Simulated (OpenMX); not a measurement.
## A series of single points on W

System: W (Im-3m, 1 atom in the cell).
Method: Kohn-Sham DFT of a periodic cell, PBE, OpenMX 2013 PBE set, no spin polarisation (OpenMX 3.8.5).

The 7 runs differ only in the geometry, by an even scaling of the cell at fixed fractional positions. The structure derives from an entry of the Crystallography Open Database.

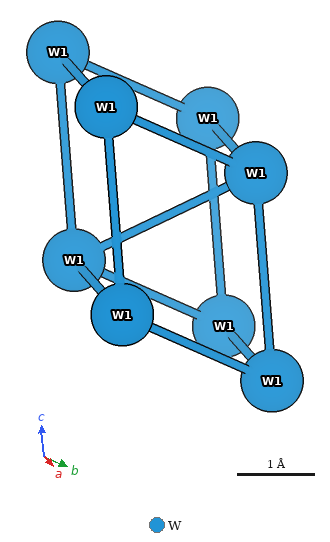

Figure 1. The structure of run 4 (ball-and-stick view of the cell of the calculation, seen slightly off an axis; atoms are numbered from 1 in the order of the input).

## Input of run 4
```
System.CurrrentDirectory             ./
System.Name                          W
DATA.PATH                            ./DFT_DATA13
level.of.stdout                      1
level.of.fileout                     0
Species.Number                       1
<Definition.of.Atomic.Species
  W   W7.0-s3p2d2f1          W_PBE13
Definition.of.Atomic.Species>

Atoms.Number                         1
Atoms.SpeciesAndCoordinates.Unit     FRAC
<Atoms.SpeciesAndCoordinates
    1  W     0.0000000000    0.0000000000    0.0000000000   6.000  6.000
Atoms.SpeciesAndCoordinates>

Atoms.UnitVectors.Unit               Ang
<Atoms.UnitVectors
    -1.5823450000    1.5823450000    1.5823450000
     1.5823450000   -1.5823450000    1.5823450000
     1.5823450000    1.5823450000   -1.5823450000
Atoms.UnitVectors>

scf.XcType                           GGA-PBE
scf.SpinPolarization                 off
scf.ElectronicTemperature            580.226
scf.energycutoff                     350.0
scf.maxIter                          100
scf.EigenvalueSolver                 band
scf.Kgrid                            13 13 13
scf.Mixing.Type                      rmm-diisk
scf.Init.Mixing.Weight               0.05
scf.Min.Mixing.Weight                0.001
scf.Max.Mixing.Weight                0.3
scf.Mixing.History                   25
scf.Mixing.StartPulay                8
scf.criterion                        1.0e-8
scf.stress.tensor                    on
MD.Type                              nomd
```

Command:
```bash
openmx W.dat -nt 1 > W.std
```

Run 5 has the same physical settings and fractional positions; its lattice vectors (Å) are:
```
  -1.592824    1.592824    1.592824
   1.592824   -1.592824    1.592824
   1.592824    1.592824   -1.592824
```

## Results, with one run withheld

```csv
run,volume per atom (Å³),"free energy per atom, from the lowest run given (meV)"
1,14.897,104.26
2,15.214,54.16
3,15.531,19.87
4,15.848,0.50
5,16.165,?
6,16.482,0.00
7,16.798,16.38
```

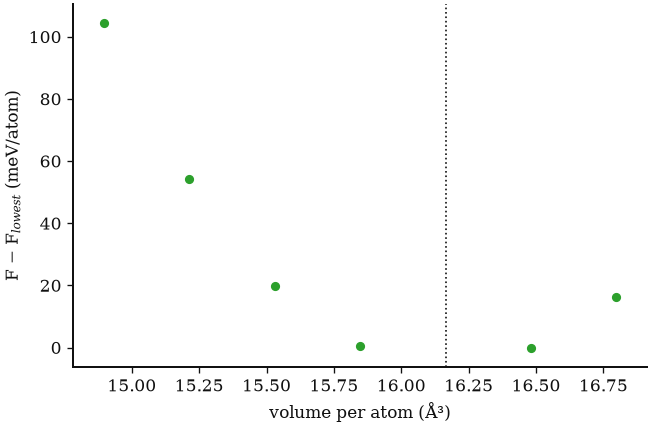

Figure 2. Free energy per atom of the runs given; the dotted line marks run 5.

Fit the runs given and predict run 5.

A cubic polynomial in V^(−2/3) (the Birch–Murnaghan form), fitted to the 6 runs given, misses them by at most 0.11 meV per atom. With x = V^(−2/3) − 0.15901 Å⁻², it reads F = 3.9574 + 7451.7 x + 1.4312e+06 x² + 4.3386e+05 x³ (meV per atom). At run 5 it gives −5.75 meV per atom, and the run itself gives −5.60. The fit has its minimum at 16.167 Å³ per atom, where V d²F/dV² gives 308 GPa: the bulk modulus at this level, since symmetry fixes the shape and the positions.

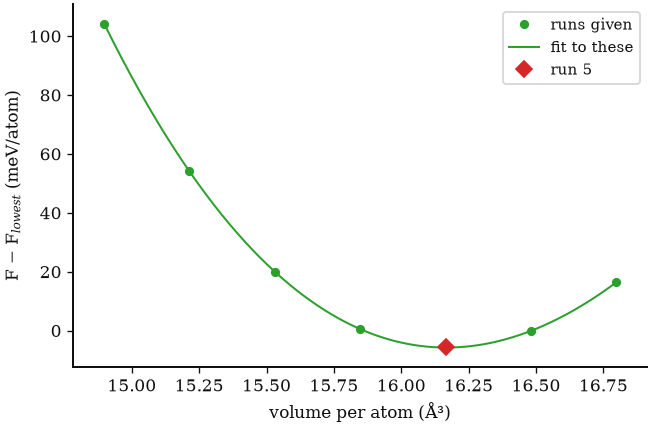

Figure 3. The fit and the withheld run.

## Some lines of the output (run 5)
```
[...]
  Cell_Volume =    109.083787245935 (Bohr^3)
        Total energy (Hartree) at MD = 1
   kloop=0
   kloop=1
   kloop=1098
```

Notes: Spin–orbit coupling is left out, which matters for W. With a small basis of atomic orbitals these values can differ much from converged plane-wave results.

Timing: 7 timed runs behind this (PBE single point) needed 90 s to 1.7 min of wall time each (median 94 s), on one thread of Arm Neoverse V1. The hosts were shared with other jobs.
